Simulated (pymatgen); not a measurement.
# CsRuF₆: X-ray and neutron lines compared

CsRuF₆, trigonal, space group R3̄m (No. 166); a = 7.967 Å and c = 7.915 Å (computed by DFT). The two patterns below are simulations from the same structure, for Co Kα radiation (1.7903 Å) and neutrons of 1.594 Å (without magnetic scattering). The axis Q = 4π sin θ/λ doesn’t depend on the wavelength, so lines of the same planes stand at the same place.

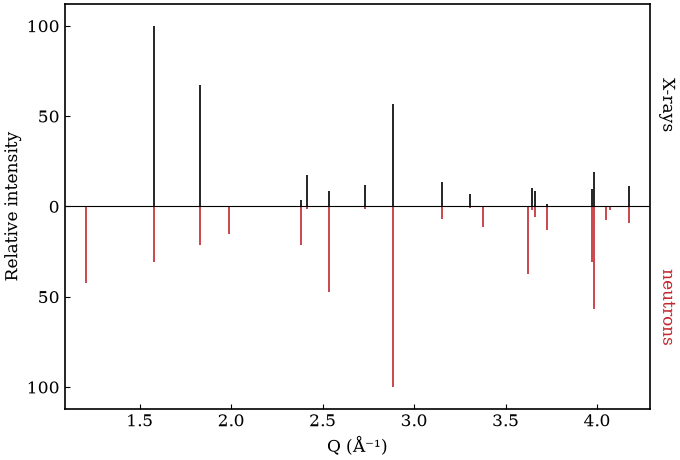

In the range that both cover, (110) (d = 3.984 Å) is the strongest line with X-rays and (122) (d = 2.178 Å) with neutrons. (122) goes from 57 % with X-rays to 100 % with neutrons. (110) goes from 100 % with X-rays to 31 % with neutrons. X-rays scatter from electrons, so Cs with 55 of them outweighs F with 9, and the atoms' scattering falls off towards high Q. Neutrons scatter from nuclei, without such a fall-off, and with scattering lengths that have nothing to do with the number of electrons: 5.4 fm for Cs, 7.0 fm for Ru and 5.7 fm for F. Both patterns are scaled to their strongest line in the range shown; lines under about 1 % are missing. The structure is taken as given: this run doesn't tell whether it is the form that the compound takes at room conditions.

Measured cost of the runs behind these results (pymatgen, CsRuF6), all on 1 thread of Arm Neoverse V1, shared host:

| run | wall time |
| --- | --- |
| X-ray powder pattern | 1.6 s |
| neutron powder pattern | 1.5 s |
